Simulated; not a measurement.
## MgO (Periclase, Fm-3m): free strain along [001] against strain, fitted and tested on a withheld row

The database entry behind the starting cell differs from later determinations by our own check (about 0.1 % long), so it need not match the best structure at ambient conditions.

System: MgO (Periclase, Fm-3m), 1 O and 1 Mg in the cell. From the study “MgO (Periclase, Fm-3m): modes against biaxial strain in the (001) plane”.

Method: DFT LDA, scalar-relativistic, plane waves, PAW; PAW set soft_1. Settings shared by all rows: cutoff 420 eV. The PAW files were made for PBE; the program adapts parts of them to the functional of the run, but their partial waves stay those of PBE, an approximation that was not tested in this session. Only the zone centre was solved, so an instability at another wavevector cannot show here.

Stress is positive in compression; energies are extrapolated to zero smearing, and E0 is that at rest; the axis is the normal of the plane; the edges not held and the atoms are relaxed in each cell.

Results; the value marked ? is withheld:

```csv
strain (%),free strain along [001] (%)
-4,2.624
-3,1.915
-2,?
-1,0.603
0,0.000
1,-0.578
2,-1.127
3,-1.647
4,-2.142
```

What free strain along [001] should the row at strain = -2 % hold? Fit a suitable law to the other rows.

**Law.** A free edge answers a strain in proportion at first, so a cubic holds the ratio and its change. In symbols, y = c0 + c1 x + c2 x² + c3 x³, both in %, with free strain along [001] in %.

**Fit.** Least squares on 8 rows gives c0 = -0.0021565, c1 = -0.59102, c2 = 0.015173 and c3 = -2.9606e-4.

```csv
strain (%),computed,fit,computed − fit
-4,2.624,2.6236,0.0004
-3,1.915,1.9155,-0.0005
-1,0.603,0.6043,-0.0013
0,0.000,-0.0022,0.0022
1,-0.578,-0.5783,0.0003
2,-1.127,-1.1259,-0.0011
3,-1.647,-1.6467,-0.0003
4,-2.142,-2.1424,0.0004
```

At zero strain the ratio is −c1 = 0.591, which for a (001) plane of a cubic crystal is 2 C12/C11.

**Prediction.** At strain = -2 % the law predicts 1.2429 %. The computed value is 1.242 %, 0.0009 below the prediction (0.1 % of it). The row lies between fitted rows, so this is an interpolation. The miss is about equal to the rms residual of the fit, 0.0010.

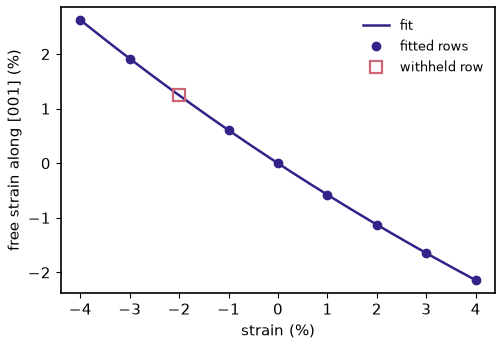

The rows, the fitted law and the withheld row.

Wall times in the study that this comes from, which may hold more runs than are used here (LDA, MgO, 2 atoms, cutoff 420 eV), all on 4 threads of Arm Neoverse V2, shared host:

| run | k-mesh | runs | wall time |
| --- | --- | --- | --- |
| cell relaxation | 10×10×10 | 1 | 1.8 s |
| cell relaxation | 12×12×12 | 9 | 0.64 to 3.5 s each |
| DFPT phonons | 12×12×12 | 9 | 3.4 to 14 s each |

[Logs are printed without paths, hosts, clocks, repeated set-up lines and the standing remarks that a program may print on its own settings, such as how far it seeks lower states.]

[Hosts, paths, dates, database ids (printed as entryN), source tags and the programs' standing remarks are cut or masked in the printed files.]
